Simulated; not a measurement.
**A convergence test on CdF2 (Fm-3m): k mesh of the hybrid**

Aim: see how gap, energy and time of CdF2 (Fm-3m) follow the k mesh of the hybrid.

Main program and level: unnamed code; DFT, HSE06, plane waves, PAW; PAW set soft_1.

## Step 1: The starting structure

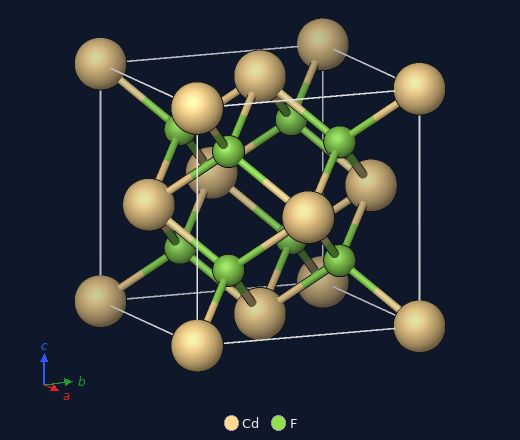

Start, viewed slightly off an axis; cadmium orange, fluorine green. This picture shows the conventional cell, with its axes. Some periodic images of atoms are drawn too.

The cell and positions come from the Crystallography Open Database and are kept as given unless a step says otherwise.

## Step 2: k mesh of the hybrid: 2×2×2

The input, input.yaml:

```yaml
crystal:
  lattice:
    - [0.0, 2.694, 2.694]
    - [2.694, 0.0, 2.694]
    - [2.694, 2.694, 0.0]
  atoms:
    - { symbol: Cd, position: [0.0, 0.0, 0.0] }
    - { symbol: F, position: [0.25, 0.25, 0.25] }
    - { symbol: F, position: [0.75, 0.75, 0.75] }
kpoints:
  mp_grid: { grid: [2, 2, 2] }
  band_path:
    path:
      - [0.0, 0.0, 0.0]
      - [0.5, 0.0, 0.5]
      - [0.625, 0.25, 0.625]
      - [0.375, 0.375, 0.75]
      - [0.5, 0.5, 0.5]
      - [0.5, 0.25, 0.75]
    npoints: 1
hamiltonian:
  xc: hse06
  pseudopotentials: { kind: paw, paw: { folder: soft_1 } }
scf:
  occupations: { method: fixed }
  n_extra_bands: 5
output:
  eigenvalues: true
```

Launch:

```bash
> dft run input.yaml --threads 24 --pin off --max-ram 82944MiB --backend cuda --events-out ev --progress --plain --runs-dir out --devices 1 --max-vram 78GiB
```

Numbers of over 12 decimals in the logs are rounded to 6 here.

Output:

```text
scf.n_extra_bands = 5 over 17 filled bands (N_el = 34.0): the run solves 22 bands
exact exchange: scf.exx.singularity resolves to wigner_seitz, which cuts the screened interaction at the faces of the exchange supercell's Wigner-Seitz cell, so that each pair interacts once, at the shortest of its separations (the periodic images that this leaves out come, for a point-like exchange hole, to about 0.146 eV on a filled level). The cut falls within the interaction's reach, and what an exchange supercel [...]
GPUs: using 1 of 1 available (devices: 1).
Engine: dft, aarch64-unknown-linux-gnu
Pseudopotentials: kind: paw
Pseudopotential: Cd, paw, valence charge 20, recommended cutoff 420 eV (normal), soft_1/Cd.paw
Pseudopotential: F, paw, valence charge 7, recommended cutoff 420 eV (normal), soft_1/F.paw
Functional definition: HSE06
  parameter a = 0.25
  parameter omega = 0.11/bohr
  exchange = pbe_x - a*pbe_x_sr(omega) + a*exact_x_sr(omega)
  correlation = pbe_c
davidson cushion auto → on  (no smearing: the cushion is to keep the highest requested band from converging to the state above it; pin scf.eigensolver.cushion to override)
[...]
Crystal: 3 atoms, lattice volume = 39.104 Å³
Basis set: ecut = 420 eV, 749 PW (Γ)
Bands: 22, of which v1, the nominal top of the filled ones, is band 17 counted from 1 (16 counted from 0)
Symmetry: 48 space group operations
Space group: Fm-3m (ITA 225), of the structure as read, at distance tolerance 3.4e-5 Å
k-points: 3 of 8
Non-local potential: Cd, projectors of the file, l = 0: 3, l = 1: 2, l = 2: 2, l = 3: 1
Non-local potential: F, projectors of the file, l = 0: 2, l = 1: 2, l = 2: 1
PAW form: soft (Blöchl's): semilocal exchange-correlation on the pseudo side does not see the compensation charge
PAW frozen core: Cd, regenerated for the run's functional, and the local potential with it (the file was generated under x = pbe(κ = 0.804, μ = 0.219515), c = pbe(β = 0.066725))
PAW frozen core: F, regenerated for the run's functional, and the local potential with it (the file was generated under x = pbe(κ = 0.804, μ = 0.219515), c = pbe(β = 0.066725))
PAW one-centre angular grid: Cd, 590 points (default); XC on 64 Gauss nodes
PAW one-centre angular grid: F, 110 points (default); XC on 64 Gauss nodes
Initial density: superposition of atomic densities (chi_scale 0.1, normalization cell, long waves kept (reshape's long-wave potential 0.00 eV rms))
Initial wavefunctions: pseudopotential atomic-orbital guess
[...]
Functional: x = pbe(κ = 0.804, μ = 0.219515), c = pbe(β = 0.066725), warm-up for x = pbe(κ = 0.804, μ = 0.219515) + 0.25 (exact − pbe) at short range (hse, ω = 0.207870 Å⁻¹), c = pbe(β = 0.066725); HSE06 as pw.x's `hse` composes it (authors' and Libxc's form: `xc: wpbeh`)
SCF iter   1: F=—  HF=-9877.077227 eV  |F-HF|=—  |Δ(HF+E_count)|=         —  Δρ=2.07e-1  dr2=1.45e1  ethr=1.00e-1  ⟨swp⟩=5.3  Hψ=231  notcnv=0
preconditioner: auto → none  [insulator: Δε(μ)=0.368 eV  Ē_g=18.499 eV  n_scr=14 (ndim 8)  ℏωp=30.3 eV  f_vac=0.099]
SCF iter   2: F=—  HF=-9873.192388 eV  |F-HF|=—  |Δ(HF+E_count)|=    3.88e0  Δρ=1.24e-1  dr2=3.61e0  ethr=4.26e-2  ⟨swp⟩=3.3  Hψ=191  notcnv=0
[...]
SCF iter   5: F=-9872.106239 eV  HF=-9872.106172 eV  |F-HF|=6.71e-5  |Δ(HF+E_count)|=   3.61e-3  Δρ=6.11e-4  dr2=8.52e-5  ethr=1.35e-5  ⟨swp⟩=3.0  Hψ=194  notcnv=0
SCF 1 stopped early in 5 iterations: F = -9872.106239 eV  dr2 = 8.52e-5
  greatest PAW one-centre occupation: 1.000 electrons in one spin orbital (limit 2), on the Cd atom at site 0 (counted from 0), in its partial waves of l = 1
[...]
Exchange kernel: α = 0.2500, screened, ω = 0.2079 Å⁻¹, Wigner–Seitz truncation, v(0) = 682.0098 eV·Å³, q-mesh 2×2×2, nearest image of the exchange supercell L = 7.62 Å, pair-density grid 15×15×15, without the augmentation charges, whose exchange is taken in its separable form by FFT convolution over the k-point mesh (sized by the pseudopotential files, 24×24×24 at the most), smooth part of the exact exchange by density-matrix convolution in up to 133.3 MiB of GPU memory as planned if the GPU has room (build and FFT work areas not counted)
Frozen-core exchange: fock
SCF iter   1: F=—  HF=-9875.575990 eV  |F-HF|=—  |Δ(HF+E_count)|=         —  Δρ=1.20e-2  dr2=5.52e-2  ethr=2.50e-6  ⟨swp⟩=5.0  Hψ=280  notcnv=0
preconditioner: auto → none  [insulator: Δε(μ)=5.418 eV  Ē_g=20.636 eV  n_scr=14 (ndim 8)  ℏωp=30.3 eV  f_vac=0.129]
SCF iter   2: F=—  HF=-9875.560695 eV  |F-HF|=—  |Δ(HF+E_count)|=   1.53e-2  Δρ=4.26e-3  dr2=3.61e-3  ethr=2.50e-6  ⟨swp⟩=4.0  Hψ=250  notcnv=0
[...]
SCF iter   5: F=-9875.571181 eV  HF=-9875.571190 eV  |F-HF|=9.22e-6  |Δ(HF+E_count)|=   1.24e-4  Δρ=2.18e-4  dr2=1.05e-5  ethr=3.70e-8  ⟨swp⟩=4.0  Hψ=216  notcnv=0
SCF 2 stopped early in 5 iterations: F = -9875.571181 eV  dr2 = 1.05e-5
  greatest PAW one-centre occupation: 1.001 electrons in one spin orbital (limit 2), on the Cd atom at site 0 (counted from 0), in its partial waves of l = 1
hybrid outer 1: dexx = +1.306e-2 eV, tail = 6.11e-5 eV
[...]
Exchange kernel: α = 0.2500, screened, ω = 0.2079 Å⁻¹, Wigner–Seitz truncation, v(0) = 682.0098 eV·Å³, q-mesh 2×2×2, nearest image of the exchange supercell L = 7.62 Å, pair-density grid 15×15×15, without the augmentation charges, whose exchange is taken in its separable form by FFT convolution over the k-point mesh (sized by the pseudopotential files, 24×24×24 at the most), smooth part of the exact exchange by density-matrix convolution in up to 133.3 MiB of GPU memory as planned if the GPU has room (build and FFT work areas not counted)
Frozen-core exchange: fock
SCF iter   1: F=—  HF=-9875.571423 eV  |F-HF|=—  |Δ(HF+E_count)|=         —  Δρ=7.86e-5  dr2=1.15e-6  ethr=8.98e-7  ⟨swp⟩=2.7  Hψ=151  notcnv=0
[...]
SCF iter   2: F=—  HF=-9875.571423 eV  |F-HF|=—  |Δ(HF+E_count)|=   1.42e-7  Δρ=3.85e-5  dr2=2.97e-7  ethr=3.16e-9  ⟨swp⟩=3.7  Hψ=209  notcnv=0
SCF iter   3: F=—  HF=-9875.571423 eV  |F-HF|=—  |Δ(HF+E_count)|=   7.79e-8  Δρ=2.61e-5  dr2=2.27e-7  ethr=6.64e-10  ⟨swp⟩=3.0  Hψ=210  notcnv=0
SCF iter   4: F=—  HF=-9875.571423 eV  |F-HF|=—  |Δ(HF+E_count)|=   4.85e-7  Δρ=3.46e-5  dr2=2.58e-7  ethr=4.21e-10  ⟨swp⟩=3.0  Hψ=179  notcnv=0
SCF iter   5: F=-9875.571423 eV  HF=-9875.571423 eV  |F-HF|=3.93e-8  |Δ(HF+E_count)|=   8.01e-8  Δρ=1.42e-5  dr2=4.02e-8  ethr=4.21e-10  ⟨swp⟩=3.0  Hψ=157  notcnv=0
SCF 3 converged in 5 iterations: F = -9875.571423 eV  dr2 = 4.02e-8
hybrid outer 2: dexx = +6.879e-7 eV, tail = 1.15e-7 eV, Δε = 4.42e-3 eV (about 2.56e-4 eV left of the loop's levels)
[...]
NSCF: frozen V_eff on 6 k-points
hybrid SCF converged: 2 outer / 10 inner (+5 warm-up), last move |dexx| = 6.88e-7 eV, tail = 1.15e-7 eV
Stability not checked: this state was not tested for a lower state beside it, because the functional holds exact exchange (a hybrid, or Hartree-Fock), whose exchange loop this test does not read (fock_operator; see scf.lower_state_search)
Free energy (F): -9875.571423 eV
Frozen-core exchange: fock
Harris-Foulkes:  -9875.571423 eV  (|F-HF|=3.93e-8)
Internal energy: -9875.571423 eV  (E = F + TS)
E sigma→0 (E₀):  -9875.571423 eV
Fermi energy:    4.825153 eV
--- Per-component energies (eV) ---
  E_band       = -570.366612
  E_kinetic    = 840.469459
  E_local      = -4272.582411  (includes V_loc(G=0)·N_el)
  E_nonlocal   = 295.921631
  E_hartree    = 1883.019215
  E_xc         = -247.431851
  E_vxc        = -310.990600  (∫ρ·V_xc dr)
  E_exx        = -142.011091  (= α·E_x^exact, valence–valence)
  E_paw        = -4438.439346  (= ΣΔE_a)
  E_vpaw       = -605.215280  (= ΣTr[D̂ρ^β])
  E_aug_tail   = 0.002011  (compensation charges beyond the density's cutoff)
  E_ewald      = -3793.856633
  E_core_change = -0.662407  (= ΣΔE_core)
  E_smearing   = -0.000000  (= −TS)
  E_closure    = -0.000000  (closes the sum)
  Σ components = -9875.571423   (vs F -9875.571423, Δ=-1.82e-12)
--- Band table (eV) ---
  k-point 0: bands = [... 13 lower, 3.8925, 4.3246, 4.3246, 4.3246, 10.1394, 19.8692, 19.8692, 19.8692, ... 1 higher]
  k-point 1: bands = [... 13 lower, 2.9830, 2.9830, 4.4582, 4.4582, 14.4342, 16.1597, 21.9088, 21.9088, ... 1 higher]
  k-point 2: bands = [... 13 lower, 1.8101, 4.3949, 4.8252, 4.8252, 15.3545, 16.8228, 18.8178, 21.7126, ... 1 higher]
```

Run time: 2.5 s. Hardware: 1 × NVIDIA GB200 (shared by 2 runs) with 24 threads of Arm Neoverse V2, shared host; peak memory 1.1 GiB.

This step gave:

| Quantity | Value |
| --- | --- |
| gap | 5.207 eV |
| valence top at | W |
| conduction bottom at | Γ |
| least direct gap | 5.815 eV |
| exact-exchange fraction | 0.25 |

The gap is indirect, with the least direct gap 0.61 eV higher.

## Step 3: k mesh of the hybrid: 4×4×4

input.yaml, as its differences from that of step 2:

```diff
@@ -10,3 +10,3 @@
 kpoints:
-  mp_grid: { grid: [2, 2, 2] }
+  mp_grid: { grid: [4, 4, 4] }
   band_path:
```

Output:

```text
[...]
GPUs: using 1 of 1 available (devices: 1).
[...]
device memory: the entry about to start is reckoned to put 2.0 GiB on a device that reports 168.0 GiB free (of which the cap on the GPU budget leaves the run 78.0 GiB)
GPU FFT provider: cuFFT
GPU libraries: cuBLAS 13.8.1, cuFFT 12.4.0, cuSOLVER 12.3.2
GPU matrix products: emulated (plane waves: as basis.precision tells), large ones in fixed point in workspaces of 1.00 GiB
[...]
Fermi energy:    4.882049 eV
[...]
--- Band table (eV; the first three rows and the last of 8) ---
  k-point 0: bands = [... 13 lower, 3.8630, 4.3002, 4.3002, 4.3002, 10.0855, 19.8586, 19.8586, 19.8586, ... 1 higher]
  k-point 1: bands = [... 13 lower, 3.4391, 3.7231, 4.3704, 4.3704, 11.9597, 17.9195, 20.7696, 20.7696, ... 1 higher]
  k-point 2: bands = [... 13 lower, 2.9465, 2.9465, 4.4310, 4.4310, 14.4132, 16.1297, 21.8955, 21.8955, ... 1 higher]
  k-point 7: bands = [... 13 lower, 3.2795, 3.2795, 4.2425, 4.8820, 15.4202, 18.4376, 18.9227, 18.9227, ... 1 higher]
[key lines of the parts left out:]
Free energy (F): -9875.652480 eV
```

Run time: 2.6 s. Hardware: 1 × NVIDIA GB200 (shared by 2 runs) with 24 threads; peak memory 1.1 GiB; 8.8 s of CPU time.

This step gave:

```yaml
gap: 5.203 eV
valence_top_at: W
conduction_bottom_at: Γ
least_direct_gap: 5.785 eV
```

The gap is 5.203 eV, −0.004 eV from the run before at this level.

## Step 4: The series

Differences are against the last row; a negative gap means that bands overlap, and a run with a band path holds that path's time. Times are wall times on 1 × NVIDIA GB200 (shared by 2 runs) with 24 threads of Arm Neoverse V2, shared host, good to a factor of about two.

```csv
k mesh of the hybrid,gap (eV),direct gap (eV),gap error (eV),energy error (meV/atom),irreducible k,time
2×2×2,5.207,5.815,+0.004,+27.0,3,2.5 s
4×4×4,5.203,5.785,+0.000,+0.0,8,2.6 s
```

## Step 5: Summary of results

| Property | Result |
| --- | --- |
| 2×2×2 | 5.207 eV |
| 4×4×4 | 5.203 eV |

**Reading.** The gap holds to 0.02 eV from 2×2×2 on, the cheapest setting tried. At 2×2×2 the gap is off by +0.004 eV and the energy by +27 meV/atom. The gap is read over the mesh and added points near the edges, so meshes differ mainly through the density and, for a hybrid, the exchange operator.

[Paths, hosts, dates, memory and timing lines, banners, echoed tables and standing remarks are left out of the program output.]

[Logs are printed without paths, hosts, clocks, repeated set-up lines and the standing remarks that a program may print on its own settings, such as how far it seeks lower states.]

[Runs of the session that timed out or met a known fault of the program may be left out.]

[Cells called generated may have been cut or substituted from an entry of the Crystallography Open Database or the Materials Project.]

[Hosts, paths, dates, database ids (printed as entryN), source tags and the programs' standing remarks are cut or masked in the printed files.]
